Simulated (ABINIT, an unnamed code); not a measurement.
# A GW run on NaHF2 (R-3m) in ABINIT, with inputs changed

What do changed inputs do to GW on NaHF2 (R-3m)?

Main program and level: ABINIT 10.8.3; PBEsol and many-body steps on it, plane waves.

## Step 1: Starting point

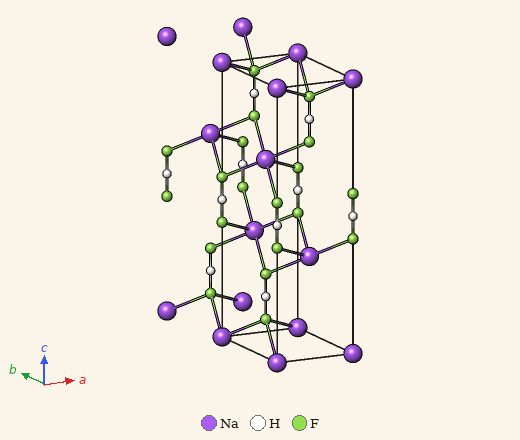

The cell as given, from a free direction (sodium purple, hydrogen white, fluorine green). 1×2×1 cells are drawn. This picture shows the conventional cell, with its axes. Bonds to atoms that aren't drawn are left out. Some periodic images of atoms are drawn too.

The cell and positions come from the Crystallography Open Database and are kept as given unless a step says otherwise.

## Step 2: Screening, 4×4×4 mesh, 43 bands, screening to 114.3 eV

This step: ABINIT 10.8.3; RPA screening on PBEsol, plane waves, norm-conserving pseudopotentials.

The RPA dielectric matrix is built and inverted for each q.

File run.abi:

```
acell 3*1.0 Angstrom
rprim 
  1.737000000015 1.002857417591 4.583333333300
  -1.737000000015 1.002857417591 4.583333333300
  -0.000000000000 -2.005714835182 4.583333333300
ntypat 3
znucl 11 1 9
natom 4
typat 1 2 3 3
xred 
  0.000000000000 0.000000000000 0.000000000000
  0.500000000000 0.500000000000 0.500000000000
  0.417600000000 0.417600000000 0.417600000000
  0.582400000000 0.582400000000 0.582400000000
pp_dirpath "pseudos"
pseudos "Na.upf, H.upf, F.upf"
ecut 38
ngkpt 4 4 4
nshiftk 1
shiftk 0 0 0
kptopt 1
chksymbreak 0
istwfk *1
occopt 1
irdwfk 1
optdriver 3
nband 43
ecuteps 4.2
inclvkb 2
awtr 1
symchi 1
indata_prefix "in"
outdata_prefix "out"
tmpdata_prefix "tmp"
```

Command:

```
> OMP_NUM_THREADS=1 mpirun -n 4 abinit run.abi > log
```

Log:

```text
.Version 10.8.3 of ABINIT. v10.8.2 released Aug 2026.

 Symmetries : space group R-3 m (#166); Bravais hR (rhombohedral)
[... echo of the input left out ...]
== DATASET  1 ==================================================================
-   mpi_nproc: 4, omp_nthreads: 1 (-1 if OMP is not activated)

--- !DatasetInfo
iteration_state: {dtset: 1, }
dimensions: {natom: 4, nkpt: 13, mband: 43, nsppol: 1, nspinor: 1, nspden: 1, mpw: 3640, }
cutoff_energies: {ecut:  38.0, pawecutdg:  -1.0, }
electrons: {nelect:   2.40000000E+01, charge:   0.00000000E+00, occopt:   1.00000000E+00, tsmear:   1.00000000E-02, }

 SCREENING: Calculation of the susceptibility and dielectric matrices

 Based on a program developped by R.W. Godby, V. Olevano, G. Onida, and L. Reining.
 Incorporated in ABINIT by V. Olevano, G.-M. Rignanese, and M. Torrent.
.Using double precision arithmetic ; gwpc =  8

[... cell and pseudopotentials left out ...]
--------------------------------------------------------------------------------

 ==== K-mesh for the wavefunctions ====
 Number of points in the irreducible wedge :    13
[... list of points left out ...]
 Together with 12 symmetry operations and time-reversal symmetry
 yields    64 points in the full Brillouin Zone.

 ==== Q-mesh for the screening function ====
 Number of points in the irreducible wedge :    13
[... list of points left out ...]
 Together with 12 symmetry operations and time-reversal symmetry
 yields    64 points in the full Brillouin Zone.

 setmesh: FFT mesh size selected  =    36x   36x   36
          total number of points  =        46656

 vcoul_init : cutoff-mode = AUXILIARY_FUNCTION
 q-points for optical limit:   1
     1)      0.000010    0.000020    0.000030

- screening: taking advantage of time-reversal symmetry
- Maximum band index for partially occupied states nbvw = 12
- Remaining bands to be divided among processors   nbcw = 31
- Number of bands treated by each node ~7

 Number of electrons calculated from density =   24.0000; Expected =   24.0000
 average of density, n =  0.074241
 r_s =    1.4760
 omega_plasma =   26.2831 [eV]

 calculating chi0 at frequencies [eV] :
  1    0.000000E+00    0.000000E+00
  2    0.000000E+00    2.628313E+01

--------------------------------------------------------------------------------
  q-point number  1        q = ( 0.000000, 0.000000, 0.000000) [r.l.u.]
--------------------------------------------------------------------------------
[... chi0 elements left out ...]
 For q-point:  0.000010 0.000020 0.000030
  dielectric constant =   1.6556
  dielectric constant without local fields =   1.7305

  Average fulfillment of the sum rule on Im[epsilon] for q-point    1 :     28.09  [%]
[... wings left out ...]
  q-point number  2        q = ( 0.250000, 0.000000, 0.000000) [r.l.u.]
--------------------------------------------------------------------------------
[... chi0 elements left out ...]
  Average fulfillment of the sum rule on Im[epsilon] for q-point    2 :     38.01  [%]

 [... 11 further q-points ...]
```

It took 37 s on 4 MPI ranks of Intel Xeon 6975P-C (Granite Rapids), shared host; peak memory 1.2 GiB; 2.5 min of CPU time.

Numbers from this step:

| Item | Value |
| --- | --- |
| ε∞ with local fields, on this mesh, along the program's q direction | 1.656 |
| the same without local fields | 1.730 |
| plasma frequency | 26.28 eV |
| plane waves in the screening matrix | 115 |

Local fields lower ε∞ by 4 %.

## Step 3: Base

The self-energy is evaluated for the states that the input lists, and the levels follow from it, in one-shot runs by the linearised quasiparticle equation.

This step: G0W0 on PBEsol, plane waves, norm-conserving pseudopotentials.

run.abi: that of step 2 with these lines changed.

```diff
@@ -25,8 +25,17 @@
 irdwfk 1
-optdriver 3
+optdriver 4
 nband 43
+gwcalctyp 0
+ecutsigx 38
+symsigma 1
+nkptgw 2
+kptgw 
+  0.5000000000 0.5000000000 0.5000000000
+  0.0000000000 0.0000000000 0.0000000000
+bdgw 
+  11 14
+  10 14
 ecuteps 4.2
-inclvkb 2
-awtr 1
-symchi 1
+irdscr 1
+ppmodel 1
 indata_prefix "in"
```

Log:

```text
.Version 10.8.3 of ABINIT. v10.8.2 released Aug 2026.

 Symmetries : space group R-3 m (#166); Bravais hR (rhombohedral)
[... echo of the input left out ...]
== DATASET  1 ==================================================================
-   mpi_nproc: 4, omp_nthreads: 1 (-1 if OMP is not activated)

--- !DatasetInfo
iteration_state: {dtset: 1, }
dimensions: {natom: 4, nkpt: 13, mband: 43, nsppol: 1, nspinor: 1, nspden: 1, mpw: 3640, }
cutoff_energies: {ecut:  38.0, pawecutdg:  -1.0, }
electrons: {nelect:   2.40000000E+01, charge:   0.00000000E+00, occopt:   1.00000000E+00, tsmear:   1.00000000E-02, }

 SIGMA: Calculation of the GW corrections

 Based on a program developped by R.W. Godby, V. Olevano, G. Onida, and L. Reining.
 Incorporated in ABINIT by V. Olevano, G.-M. Rignanese, and M. Torrent.
.Using double precision arithmetic ; gwpc =  8

[... cell and pseudopotentials left out ...]
--------------------------------------------------------------------------------

 ==== K-mesh for the wavefunctions ====
 Number of points in the irreducible wedge :    13
[... list of points left out ...]
 Together with 12 symmetry operations and time-reversal symmetry
 yields    64 points in the full Brillouin Zone.

 ==== Q-mesh for screening function ====
 Number of points in the irreducible wedge :    13
[... list of points left out ...]
 Together with 12 symmetry operations and time-reversal symmetry
 yields    64 points in the full Brillouin Zone.

 vcoul_init : cutoff-mode = AUXILIARY_FUNCTION
 q-points for optical limit:   1
     1)      0.000010    0.000020    0.000030
 setmesh: FFT mesh size selected  =    54x   54x   54
          total number of points  =       157464

 Number of electrons calculated from density =   24.0000; Expected =   24.0000
 average of density, n =  0.074241
 r_s =    1.4760
 omega_plasma =   26.2831 [eV]

 === KS Band Gaps ===
  >>>> For spin  1
   Minimum direct gap =   7.1316 [eV], located at k-point      :   0.0000  0.0000  0.0000
   Fundamental gap    =   6.9313 [eV], Top of valence bands at :   0.5000  0.5000  0.5000
                                       Bottom of conduction at :   0.0000  0.0000  0.0000
 SIGMA fundamental parameters:
 PLASMON POLE MODEL  1
 number of plane-waves for SigmaX                 3607
 number of plane-waves for SigmaC and W            115
 number of plane-waves for wavefunctions          3607
 number of bands                                    43
 number of independent spin polarizations            1
 number of spinorial components                      1
 number of k-points in IBZ                          13
 number of q-points in IBZ                          13
 number of symmetry operations                      12
 number of k-points in BZ                           64
 number of q-points in BZ                           64
 number of frequencies for dSigma/dE                 9
 frequency step for dSigma/dE [eV]                0.25
 number of omega for Sigma on real axis              0
 max omega for Sigma on real axis  [eV]           0.00
 zcut for avoiding poles [eV]                     0.10

 EPSILON^-1 parameters (SCR file):
 dimension of the eps^-1 matrix on file            115
 dimension of the eps^-1 matrix used               115
 number of plane-waves for wavefunctions          3607
 number of bands                                    43
 number of q-points in IBZ                          13
 number of frequencies                               2
 number of real frequencies                          1
 number of imag frequencies                          1

 matrix elements of self-energy operator (all in [eV])

 Perturbative Calculation

--- !SelfEnergy_ee
iteration_state: {dtset: 1, }
kpoint     : [   0.500,    0.500,    0.500, ]
spin       : 1
KS_gap     :    8.690
QP_gap     :   13.281
Delta_QP_KS:    4.591
data: !SigmaeeData |
     Band     E0 <VxcDFT>   SigX SigC(E0)      Z dSigC/dE  Sig(E)    E-E0       E
       11  -3.442 -22.457 -30.582   4.650   0.834  -0.199 -25.355  -2.898  -6.340
       12  -3.442 -22.457 -30.582   4.650   0.834  -0.199 -25.355  -2.898  -6.340
       13   5.248  -7.722  -3.833  -2.040   0.915  -0.093  -6.029   1.693   6.941
       14   6.328 -10.325  -5.836  -2.083   0.906  -0.103  -8.145   2.180   8.508

--- !SelfEnergy_ee
iteration_state: {dtset: 1, }
kpoint     : [   0.000,    0.000,    0.000, ]
spin       : 1
KS_gap     :    7.132
QP_gap     :   11.471
Delta_QP_KS:    4.339
data: !SigmaeeData |
     Band     E0 <VxcDFT>   SigX SigC(E0)      Z dSigC/dE  Sig(E)    E-E0       E
       10  -3.668 -22.031 -30.205   4.627   0.834  -0.199 -24.988  -2.957  -6.625
       11  -3.668 -22.031 -30.205   4.627   0.834  -0.199 -24.988  -2.957  -6.625
       12  -3.642 -23.108 -30.379   4.129   0.843  -0.186 -25.756  -2.649  -6.291
       13   3.489  -8.257  -4.342  -2.070   0.916  -0.092  -6.567   1.690   5.179
       14   9.789  -7.583  -3.079  -2.286   0.914  -0.094  -5.556   2.027  11.816

== END DATASET(S) ==============================================================
================================================================================

 -outvars: echo values of variables after computation  --------
           etotal      0.0000000000E+00
            nband          43
             nkpt          13
          spgroup         166
 [... the other variables as echoed above ...]

 Calculation completed.
```

Run time: 4.2 s. Hardware: 4 MPI ranks; peak memory 0.64 GiB.

This step gave:

| Quantity | Value |
| --- | --- |
| G0W0 gap on the points computed | 11.47 eV |
| starting gap on the mesh | 6.931 eV |
| k of the valence top | 0, 0, 0 |
| k of the conduction bottom | 0, 0, 0 |
| Z at the valence top | 0.843 |
| Z at the conduction bottom | 0.916 |
| least direct G0W0 gap on the computed points | 11.47 eV |

The gap on the mesh goes from 6.93 eV to 11.47 eV, a correction of +4.54 eV.

## Step 4: Fewer bands in the self-energy

run.abi: that of step 3 with these lines changed.

```diff
@@ -26,3 +26,3 @@
 optdriver 4
-nband 43
+nband 18
 gwcalctyp 0
```

Log:

```text
.Version 10.8.3 of ABINIT. v10.8.2 released Aug 2026.

 Symmetries : space group R-3 m (#166); Bravais hR (rhombohedral)
[... echo of the input left out ...]
== DATASET  1 ==================================================================
-   mpi_nproc: 4, omp_nthreads: 1 (-1 if OMP is not activated)

--- !DatasetInfo
iteration_state: {dtset: 1, }
dimensions: {natom: 4, nkpt: 13, mband: 18, nsppol: 1, nspinor: 1, nspden: 1, mpw: 3640, }
cutoff_energies: {ecut:  38.0, pawecutdg:  -1.0, }
electrons: {nelect:   2.40000000E+01, charge:   0.00000000E+00, occopt:   1.00000000E+00, tsmear:   1.00000000E-02, }

 SIGMA: Calculation of the GW corrections

 Based on a program developped by R.W. Godby, V. Olevano, G. Onida, and L. Reining.
 Incorporated in ABINIT by V. Olevano, G.-M. Rignanese, and M. Torrent.
.Using double precision arithmetic ; gwpc =  8

[... cell and pseudopotentials left out ...]
--------------------------------------------------------------------------------

 ==== K-mesh for the wavefunctions ====
 Number of points in the irreducible wedge :    13
[... list of points left out ...]
 Together with 12 symmetry operations and time-reversal symmetry
 yields    64 points in the full Brillouin Zone.

 ==== Q-mesh for screening function ====
 Number of points in the irreducible wedge :    13
[... list of points left out ...]
 Together with 12 symmetry operations and time-reversal symmetry
 yields    64 points in the full Brillouin Zone.

 vcoul_init : cutoff-mode = AUXILIARY_FUNCTION
 q-points for optical limit:   1
     1)      0.000010    0.000020    0.000030
 setmesh: FFT mesh size selected  =    54x   54x   54
          total number of points  =       157464

 Number of electrons calculated from density =   24.0000; Expected =   24.0000
[...]
number of omega for Sigma on real axis              0
 max omega for Sigma on real axis  [eV]           0.00
 zcut for avoiding poles [eV]                     0.10

 EPSILON^-1 parameters (SCR file):
 dimension of the eps^-1 matrix on file            115
 dimension of the eps^-1 matrix used               115
 number of plane-waves for wavefunctions          3607
 number of bands                                    43
 number of q-points in IBZ                          13
 number of frequencies                               2
 number of real frequencies                          1
 number of imag frequencies                          1

 matrix elements of self-energy operator (all in [eV])

 Perturbative Calculation

--- !SelfEnergy_ee
iteration_state: {dtset: 1, }
kpoint     : [   0.500,    0.500,    0.500, ]
spin       : 1
KS_gap     :    8.690
QP_gap     :   13.253
Delta_QP_KS:    4.563
data: !SigmaeeData |
     Band     E0 <VxcDFT>   SigX SigC(E0)      Z dSigC/dE  Sig(E)    E-E0       E
       11  -3.442 -22.457 -30.582   5.055   0.839  -0.192 -25.032  -2.575  -6.017
       12  -3.442 -22.457 -30.582   5.055   0.839  -0.192 -25.032  -2.575  -6.017
       13   5.248  -7.722  -3.833  -1.731   0.921  -0.086  -5.734   1.988   7.236
[...]
--- !SelfEnergy_ee
iteration_state: {dtset: 1, }
kpoint     : [   0.000,    0.000,    0.000, ]
spin       : 1
KS_gap     :    7.132
QP_gap     :   11.475
Delta_QP_KS:    4.344
data: !SigmaeeData |
     Band     E0 <VxcDFT>   SigX SigC(E0)      Z dSigC/dE  Sig(E)    E-E0       E
[...]
13   3.489  -8.257  -4.342  -1.776   0.921  -0.086  -6.287   1.970   5.460
       14   9.789  -7.583  -3.079  -1.685   0.927  -0.079  -4.970   2.613  12.402

== END DATASET(S) ==============================================================
================================================================================

 -outvars: echo values of variables after computation  --------
           etotal      0.0000000000E+00
            nband          18
             nkpt          13
          spgroup         166
 [... the other variables as echoed above ...]

 Calculation completed.
```

Run time: 4.4 s. Hardware: 4 MPI ranks; peak memory 1.1 GiB.

Numbers from this step:

```
G0W0 gap on the points computed              : 11.48 eV
starting gap on the mesh                     : 6.931 eV
k of the valence top                         : 0, 0, 0
k of the conduction bottom                   : 0, 0, 0
Z at the valence top                         : 0.847
Z at the conduction bottom                   : 0.921
least direct G0W0 gap on the computed points : 11.48 eV
```

## Step 5: Point off the mesh

run.abi: that of step 4 with these lines changed.

```diff
@@ -26,3 +26,3 @@
 optdriver 4
-nband 18
+nband 43
 gwcalctyp 0
@@ -30,9 +30,7 @@
 symsigma 1
-nkptgw 2
+nkptgw 1
 kptgw 
-  0.5000000000 0.5000000000 0.5000000000
-  0.0000000000 0.0000000000 0.0000000000
+  0.137 0.291 0
 bdgw 
-  11 14
-  10 14
+  12 13
 ecuteps 4.2
```

Log:

```text
.Version 10.8.3 of ABINIT. v10.8.2 released Aug 2026.

 Symmetries : space group R-3 m (#166); Bravais hR (rhombohedral)
================================================================================
 Values of the parameters that define the memory need of the present run
     intxc =       0    ionmov =       0      iscf =       7    lmnmax =       5
     lnmax =       5     mgfft =      54  mpssoang =       3    mqgrid =    3001
     natom =       4  nloc_mem =       1    nspden =       1   nspinor =       1
    nsppol =       1      nsym =      12    n1xccc =    2501    ntypat =       3
    occopt =       1   xclevel =       2
-    mband =          43        mffmem =           1         mkmem =           4
       mpw =        3640          nfft =      157464          nkpt =          13
================================================================================
  Rough estimation (10% accuracy) of disk space for files :
================================================================================

--------------------------------------------------------------------------------
------------- Echo of variables that govern the present computation ------------
--------------------------------------------------------------------------------
 -outvars: echo values of preprocessed input variables --------
            acell      1.8897261259E+00  1.8897261259E+00  1.8897261259E+00 Bohr

             bdgw          12      13
      chksymbreak           0
             ecut      3.80000000E+01 Hartree
          ecuteps      4.20000000E+00 Hartree
         ecutsigx      3.80000000E+01 Hartree
          ecutwfn      3.80000000E+01 Hartree
-          fftalg         312
           irdscr           1
           irdwfk           1

              ixc     -116133
[...]
- H Generated using ONCVPSP code by D. R. Hamann
-  1.00000   1.00000  180301                  znucl, zion, pspdat
12 -116133 1 -1 1180                          pspcod,pspxc,lmax,lloc,mmax
     nproj     2     1     0
  pspatm : epsatm=    0.35585368
         --- l  ekb(1:nproj) -->
[...]
1   -0.494138
 pspatm: atomic psp has been read  and splines computed

- F Generated using ONCVPSP code by D. R. Hamann
-  9.00000   7.00000  180301                  znucl, zion, pspdat
12 -116133 2 -1 832                           pspcod,pspxc,lmax,lloc,mmax
     nproj     2     2     1
  pspatm : epsatm=    4.89824381
         --- l  ekb(1:nproj) -->
             0    6.506434    1.065875
             1   -3.978753   -1.295852
             2   -2.394754
 pspatm: atomic psp has been read  and splines computed

   4.67556705E+02                                ecore*ucvol(ha*bohr**3)
--------------------------------------------------------------------------------

 ==== K-mesh for the wavefunctions ====
 Number of points in the irreducible wedge :    13
 Reduced coordinates and weights :

     1)     0.00000000E+00  0.00000000E+00  0.00000000E+00       0.01563
     2)     2.50000000E-01  0.00000000E+00  0.00000000E+00       0.09375
     3)     5.00000000E-01  0.00000000E+00  0.00000000E+00       0.04688
[...]
12)    -2.50000000E-01  5.00000000E-01  2.50000000E-01       0.09375
    13)     5.00000000E-01  5.00000000E-01  5.00000000E-01       0.01563

 Together with 12 symmetry operations and time-reversal symmetry
 yields    64 points in the full Brillouin Zone.

--- !ERROR
message: |
    k-point [ 1.3700E-01,  2.9100E-01,  0.0000E+00]  not in the list of k points treated in the preparatory SCF run.
     Change kptgw, or shiftk of previous run.

--- !ERROR
message: |
    k-point [ 1.3700E-01,  2.9100E-01,  0.0000E+00]  not in the list of k points treated in the preparatory SCF run.
     Change kptgw, or shiftk of previous run.

--- from the log ---
k-point [ 1.3700E-01,  2.9100E-01,  0.0000E+00]  not in the list of k points treated in the preparatory SCF run.
     Change kptgw, or shiftk of previous run.
```

The job ended after 1.8 s (4 MPI ranks; peak memory 0.06 GiB).

The run stopped with an error after 1.8 s.

The program's words: k-point [ 1.3700E-01,  2.9100E-01,  0.0000E+00]  not in the list of k points treated in the preparatory SCF run. Change kptgw, or shiftk of previous run.

The fault put into this input: point off the mesh.

## Step 6: The runs together

Times are wall times on 4 MPI ranks of Intel Xeon 6975P-C (Granite Rapids), shared host, good to a factor of about two. A run's time includes the screening step that it read.

| run | mesh | bands | screening cutoff (eV) | DFT gap (eV) | gap on the mesh (eV) | direct (eV) | ε∞ used | time |
| --- | --- | --- | --- | --- | --- | --- | --- | --- |
| base | 4×4×4 | 43 | 114.3 | 6.931 | 11.470 | 11.470 | 1.66 | 42 s |
| fewer bands in the self-energy | 4×4×4 | 18 | 114.3 | 6.931 | 11.476 | 11.476 | 1.66 | 42 s |

## Step 7: Outcome

| Quantity | Value |
| --- | --- |
| base | 11.470 eV |
| fewer bands in the self-energy | 11.476 eV |
| known limits | not at the basis limit |

What this shows: Fewer bands in the self-energy: +0.006 eV against base (keys changed: nband). Bands and cutoff are finite, so the gap is not at the basis limit. The miss can reach some tenths of an eV and take either sign; the mesh is an error of its own. In the G0W0 runs levels were corrected at 2 k points alone, so a gap called «on the mesh» is the least over those, and an edge elsewhere would be missed.

[Paths, hosts, dates, memory and timing lines, banners, echoed tables and standing remarks are left out of the program output.]

[Logs are printed without paths, hosts, clocks, repeated set-up lines and the standing remarks that a program may print on its own settings, such as how far it seeks lower states.]

[Runs of the session that timed out or met a known fault of the program may be left out.]

[Hosts, paths, dates, database ids (printed as entryN), source tags and the programs' standing remarks are cut or masked in the printed files.]

[G0W0 gaps are taken among the corrected bands and points alone; a level outside them can change the order at an edge.]

[Where the unnamed code stands beside ABINIT at settings called matched, ABINIT's density can come from a denser mesh and the files from another edition; pairs whose starting gaps differed by over 0.03 eV were left out, so agreement reads better than it is.]
